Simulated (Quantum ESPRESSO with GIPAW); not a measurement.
# KZnF₃: ¹⁹F shift tensor and powder pattern

KZnF₃, cubic, space group Pm3̄m (No. 221). The magnetic shielding tensors come from a GIPAW calculation (PBE, Quantum ESPRESSO), with the atoms as given. A straight line, fitted to 7 measured shifts of other solids with a scatter of 6.5 ppm, turns shielding into shift; the zero is CFCl₃. The plot shows what the F site would give in a powder that doesn't spin, from the shielding tensor alone; couplings to other nuclei are left out, and 0.40 ppm of broadening is added. The tensor is scaled by the slope of the line, as the shift is.

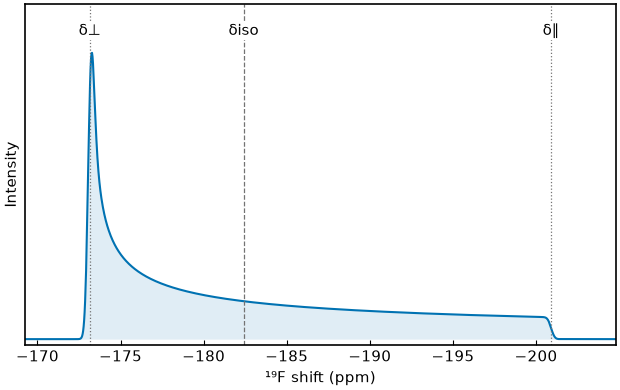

Each F atom has two Zn and four K at 2.02 to 2.86 Å. Two of the three principal shifts coincide, so the pattern has one high edge at δ⊥ = −173.1 ppm, where the field lies across the unique axis, and runs out at δ∥ = −200.9 ppm, where it lies along it. Far more crystallites have the axis across the field than along it, which is why the edge at δ⊥ is the high one. The span is 27.8 ppm; the mean of the three, −182.4 ppm, is where the line stands under fast magic-angle spinning.

Wall times in the study that this comes from, which may hold more runs than are used here (PBE, KZnF3, 5 atoms, k-mesh 4×4×4, cutoff 55 Ry), all on 2 MPI ranks of Arm Neoverse V1, shared host:

| program | run | wall time |
| --- | --- | --- |
| Quantum ESPRESSO's pw.x | SCF | 20 s |
| Quantum ESPRESSO's gipaw.x | NMR shieldings | 2.3 min |

Each time is that of one step. Some steps read the files of earlier runs, which need not all be listed here.

[This study's Quantum ESPRESSO runs used a patched development version (8.0dev).]
